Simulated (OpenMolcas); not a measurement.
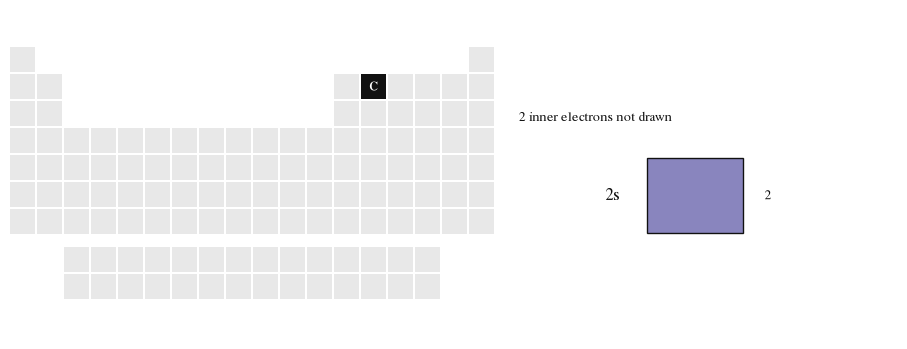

Fig. 1: Left, the place of carbon in the periodic table; right, the outer shells of the leading configuration of the lowest level: a box for each of the 2l + 1 orbitals, shaded by the share of the shell that is filled, with the electron count at the right.

**Multiconfigurational calculation, with input and output: C²⁺**

C²⁺. Computed at this level: state-averaged SS-CASPT2, IPEA shift 0.35, active space 2 electrons in the shells 2s 2p 3s 3p, basis ANO-RCC-VQZP, DKH2 scalar Hamiltonian, spin-orbit coupling by RASSI with atomic mean-field integrals (OpenMolcas).

**Input file**
```
&GATEWAY
Coord
1

C 0.0 0.0 0.0
Basis=ANO-RCC-VQZP
Group=XYZ
NoMove
AngMom=0.0 0.0 0.0
AMFI
&SEWARD
&RASSCF
FileOrb=start.orb
Symmetry=1
Spin=3
nActEl=2 0 0
Inactive=1 0
Ras2=1 3
CIRoot=3 3 1
SDav=3
CIMx=300
Iter=120 100
PrWF=0.3
OrbListing=Nothing
MaxOrb=0
Atom
>>> COPY $Project.JobIph JOBPRE
&RASSCF
FileOrb=start.orb
Symmetry=1
Spin=3
nActEl=2 0 0
Inactive=1 0
Ras2=2 6
CIRoot=3 3 1
SDav=16
CIMx=300
Iter=120 100
PrWF=0.3
OrbListing=Nothing
MaxOrb=0
Atom
>>> COPY $Project.JobIph JOB001
&RASSCF
FileOrb=start.orb
Symmetry=1
Spin=1
nActEl=2 0 0
Inactive=1 0
Ras2=2 6
CIRoot=19 19 1
SDav=24
CIMx=300
Iter=120 100
PrWF=0.3
OrbListing=Nothing
MaxOrb=0
Atom
CIOnly
>>> COPY $Project.JobIph JOB002
&RASSCF
FileOrb=start.orb
Symmetry=2
Spin=3
nActEl=2 0 0
Inactive=1 0
Ras2=2 6
CIRoot=3 3 1
SDav=12
CIMx=300
Iter=120 100
PrWF=0.3
OrbListing=Nothing
MaxOrb=0
Atom
>>> COPY $Project.JobIph JOB003
&RASSCF
FileOrb=start.orb
Symmetry=2
Spin=1
nActEl=2 0 0
Inactive=1 0
Ras2=2 6
CIRoot=12 12 1
SDav=12
CIMx=300
Iter=120 100
PrWF=0.3
OrbListing=Nothing
MaxOrb=0
Atom
CIOnly
>>> COPY $Project.JobIph JOB004
&RASSI
NrOfJobIphs=4 3 7 3 3
1 2 3
1 2 3 4 5 6 7
1 2 3
1 2 3
IphNames
JOB001
JOB002
JOB003
JOB004
EJob
SpinOrbit
DIPRint=1.0
SOCoupling=1000.0
Subsets=2
MEES
Property=10
'ANGMOM' 1 'ANGMOM' 2 'ANGMOM' 3 'MLTPL  1' 1 'MLTPL  1' 2 'MLTPL  1' 3
'AMFI' 1 'AMFI' 2 'AMFI' 3 'MLTPL  2' 6
SOProperty=3
'ANGMOM' 1 'ANGMOM' 2 'ANGMOM' 3
>>> COPY JOB001 $Project.JobIph
&CASPT2
Multistate=3 1 2 3
Frozen=1 0
IPEA=0.35
MaxIter=60
WThr=0.0 0.3 0.05
PrWF=0.5
NoMix
>>> COPY JOB002 $Project.JobIph
&CASPT2
Multistate=7 1 2 3 4 5 6 7
Frozen=1 0
IPEA=0.35
MaxIter=60
WThr=0.0 0.3 0.05
PrWF=0.5
NoMix
>>> COPY JOB003 $Project.JobIph
&CASPT2
Multistate=3 1 2 3
Frozen=1 0
IPEA=0.35
MaxIter=60
WThr=0.0 0.3 0.05
PrWF=0.5
NoMix
>>> COPY JOB004 $Project.JobIph
&CASPT2
Multistate=3 1 2 3
Frozen=1 0
IPEA=0.35
MaxIter=60
WThr=0.0 0.3 0.05
PrWF=0.5
NoMix
```

The file start.orb holds starting orbitals from an earlier step. A driver script formed the levels outside the program, from RASSI's spin-orbit matrix and the CASPT2 energies (for multi-state variants, the effective Hamiltonian), averaged over the components of each term or state. The log and the time are those of the CASPT2 step.

Hardware: 1 thread of Arm Neoverse V1, 112 GiB of memory available, shared host.

Command:
```bash
OMP_NUM_THREADS=1 MOLCAS_MEM=2252 MOLCAS_PROJECT=a pymolcas a.inp > a.log  # once for each step of the input, in one work folder
```

**Output (extracts)**
```
--- CASPT2 ---
Orbital specifications:
      -----------------------

      Symmetry species                           1   2
                                                ag  au
      Frozen orbitals                            1   0
      Inactive orbitals                          0   0
      Active orbitals                            2   6
      Secondary orbitals                        26  20
      Deleted orbitals                           0   0
      Number of basis functions                 29  26
Type of calculation                        MS-CASPT2
      Fock operator                              state-specific
      IPEA shift                                 0.35
      Real shift                                 0.00
      Imaginary shift                            0.00
      The input orbitals will be transformed to quasi-canonical
Reference energy:         -35.8597396348
      E2 (Non-variational):      -0.0058642203
      E2 (Variational):          -0.0058642203
      Total energy:             -35.8656038551
      Residual norm:              0.0000003433
      Reference weight:           0.99856
      Contributions to the CASPT2 correlation energy
      Active & Virtual Only:         -0.0058642203
      One Inactive Excited:           0.0000000000
      Two Inactive Excited:           0.0000000000
Reference energy:         -35.8597396348
      E2 (Non-variational):      -0.0058642212
      E2 (Variational):          -0.0058642212
      Total energy:             -35.8656038559
      Residual norm:              0.0000003433
      Reference weight:           0.99856
      Contributions to the CASPT2 correlation energy
      Active & Virtual Only:         -0.0058642212
      One Inactive Excited:           0.0000000000
      Two Inactive Excited:           0.0000000000
::    CASPT2 Root  1     Total energy:    -35.86560386
::    CASPT2 Root  2     Total energy:    -35.86560386
::    CASPT2 Root  3     Total energy:    -35.86560385
::    MS-CASPT2 Root  1     Total energy:    -35.86560386
::    MS-CASPT2 Root  2     Total energy:    -35.86560386
::    MS-CASPT2 Root  3     Total energy:    -35.86560385
--- CASPT2 ---
Orbital specifications:
      -----------------------

      Symmetry species                           1   2
                                                ag  au
      Frozen orbitals                            1   0
      Inactive orbitals                          0   0
      Active orbitals                            2   6
      Secondary orbitals                        26  20
      Deleted orbitals                           0   0
      Number of basis functions                 29  26
Type of calculation                        MS-CASPT2
      Fock operator                              state-specific
      IPEA shift                                 0.35
      Real shift                                 0.00
      Imaginary shift                            0.00
      The input orbitals will be transformed to quasi-canonical
Reference energy:         -36.4917879607
      E2 (Non-variational):      -0.0048935674
      E2 (Variational):          -0.0048935680
      Total energy:             -36.4966815287
      Residual norm:              0.0000002213
      Reference weight:           0.99882
      Contributions to the CASPT2 correlation energy
      Active & Virtual Only:         -0.0048935674
      One Inactive Excited:           0.0000000000
      Two Inactive Excited:           0.0000000000
Reference energy:         -35.7847936697
      E2 (Non-variational):      -0.0390799968
      E2 (Variational):          -0.0390799981
      Total energy:             -35.8238736678
      Residual norm:              0.0000006816
      Reference weight:           0.97840
      Contributions to the CASPT2 correlation energy
      Active & Virtual Only:         -0.0390799968
      One Inactive Excited:           0.0000000000
      Two Inactive Excited:           0.0000000000
::    CASPT2 Root  1     Total energy:    -36.49668153
::    CASPT2 Root  2     Total energy:    -35.82387367
::    CASPT2 Root  3     Total energy:    -35.82387391
::    CASPT2 Root  4     Total energy:    -35.82387407
::    CASPT2 Root  5     Total energy:    -35.82387672
::    CASPT2 Root  6     Total energy:    -35.82387928
::    CASPT2 Root  7     Total energy:    -35.65962134
::    MS-CASPT2 Root  1     Total energy:    -36.49680401
::    MS-CASPT2 Root  2     Total energy:    -35.82387957
::    MS-CASPT2 Root  3     Total energy:    -35.82387684
::    MS-CASPT2 Root  4     Total energy:    -35.82387447
::    MS-CASPT2 Root  5     Total energy:    -35.82387375
::    MS-CASPT2 Root  6     Total energy:    -35.82387304
::    MS-CASPT2 Root  7     Total energy:    -35.65949885
--- CASPT2 ---
Orbital specifications:
      -----------------------

      Symmetry species                           1   2
                                                ag  au
      Frozen orbitals                            1   0
      Inactive orbitals                          0   0
      Active orbitals                            2   6
      Secondary orbitals                        26  20
      Deleted orbitals                           0   0
      Number of basis functions                 29  26
Type of calculation                        MS-CASPT2
      Fock operator                              state-specific
      IPEA shift                                 0.35
      Real shift                                 0.00
      Imaginary shift                            0.00
      The input orbitals will be transformed to quasi-canonical
Reference energy:         -36.2513492253
      E2 (Non-variational):      -0.0053827033
      E2 (Variational):          -0.0053827006
      Total energy:             -36.2567319258
      Residual norm:              0.0000004441
      Reference weight:           0.99782
      Contributions to the CASPT2 correlation energy
      Active & Virtual Only:         -0.0053827033
      One Inactive Excited:           0.0000000000
      Two Inactive Excited:           0.0000000000
Reference energy:         -36.2513492253
      E2 (Non-variational):      -0.0053827030
      E2 (Variational):          -0.0053827003
      Total energy:             -36.2567319256
      Residual norm:              0.0000004441
      Reference weight:           0.99782
      Contributions to the CASPT2 correlation energy
      Active & Virtual Only:         -0.0053827030
      One Inactive Excited:           0.0000000000
      Two Inactive Excited:           0.0000000000
::    CASPT2 Root  1     Total energy:    -36.25673193
::    CASPT2 Root  2     Total energy:    -36.25673193
::    CASPT2 Root  3     Total energy:    -36.25673193
::    MS-CASPT2 Root  1     Total energy:    -36.25673193
::    MS-CASPT2 Root  2     Total energy:    -36.25673193
::    MS-CASPT2 Root  3     Total energy:    -36.25673193
--- CASPT2 ---
Orbital specifications:
      -----------------------

      Symmetry species                           1   2
                                                ag  au
      Frozen orbitals                            1   0
      Inactive orbitals                          0   0
      Active orbitals                            2   6
      Secondary orbitals                        26  20
      Deleted orbitals                           0   0
      Number of basis functions                 29  26
Type of calculation                        MS-CASPT2
      Fock operator                              state-specific
      IPEA shift                                 0.35
      Real shift                                 0.00
      Imaginary shift                            0.00
      The input orbitals will be transformed to quasi-canonical
Reference energy:         -35.9764103266
      E2 (Non-variational):      -0.0441310678
      E2 (Variational):          -0.0441310669
      Total energy:             -36.0205413935
      Residual norm:              0.0000002604
      Reference weight:           0.98374
      Contributions to the CASPT2 correlation energy
      Active & Virtual Only:         -0.0441310678
      One Inactive Excited:           0.0000000000
      Two Inactive Excited:           0.0000000000
Reference energy:         -35.9764103266
      E2 (Non-variational):      -0.0441310703
      E2 (Variational):          -0.0441310694
      Total energy:             -36.0205413959
      Residual norm:              0.0000002604
      Reference weight:           0.98374
      Contributions to the CASPT2 correlation energy
      Active & Virtual Only:         -0.0441310703
      One Inactive Excited:           0.0000000000
      Two Inactive Excited:           0.0000000000
::    CASPT2 Root  1     Total energy:    -36.02054139
::    CASPT2 Root  2     Total energy:    -36.02054140
::    CASPT2 Root  3     Total energy:    -36.02054139
::    MS-CASPT2 Root  1     Total energy:    -36.02054140
::    MS-CASPT2 Root  2     Total energy:    -36.02054139
::    MS-CASPT2 Root  3     Total energy:    -36.02054139
```

**Spin-orbit levels, grouped by J and assigned**

```tsv
Configuration	Level	E (cm⁻¹)	LS purity (%)	Landé g
2s²	¹S₀	0	100	–
2s 2p	³P°₀	52,610	100	–
2s 2p	³P°₁	52,640	100	1.501
2s 2p	³P°₂	52,690	100	1.501
2s 2p	¹P°₁	104,500	100	1.000
2p²	³P₀	138,500	100	–
2p²	³P₁	138,500	100	1.501
2p²	³P₂	138,500	100	1.501
2p²	¹D₂	147,700	100	1.000
2p²	¹S₀	183,700	100	–
```

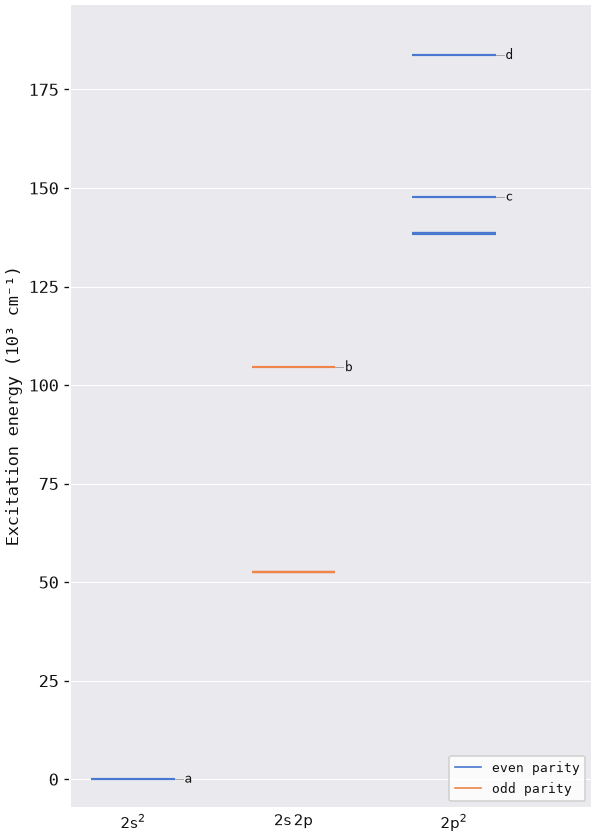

Fig. 2: The lowest computed levels of C²⁺, 4 of them lettered. a: 2s² ¹S₀ at 0; b: 2s 2p ¹P°₁ at 105,000 cm⁻¹; c: 2p² ¹D₂ at 148,000 cm⁻¹; d: 2p² ¹S₀ at 184,000 cm⁻¹.

**Summary**

| quantity | value |
| --- | --- |
| outcome | converged |
| lowest level | 2s² ¹S₀ |
| first excited level | 2s 2p ³P°₀, 52,609 cm⁻¹ (measured: 52,367) |
| energy of the lowest spin-free term | −36.49668 hartree |
| energy of the lowest spin-orbit level | −36.49668 hartree |
| CASPT2 correlation energy | −0.0049 hartree |
| largest spread among components of a term | 1.2 cm⁻¹ |
| lowest reference weight | 0.978 |
| wall time | 2.9 s |

**Remarks**

The run is of multi-state type; this report uses its single-state energies. Caveats: extra active shells serve correlation only, their own levels not computed; only configurations of the active space are included.
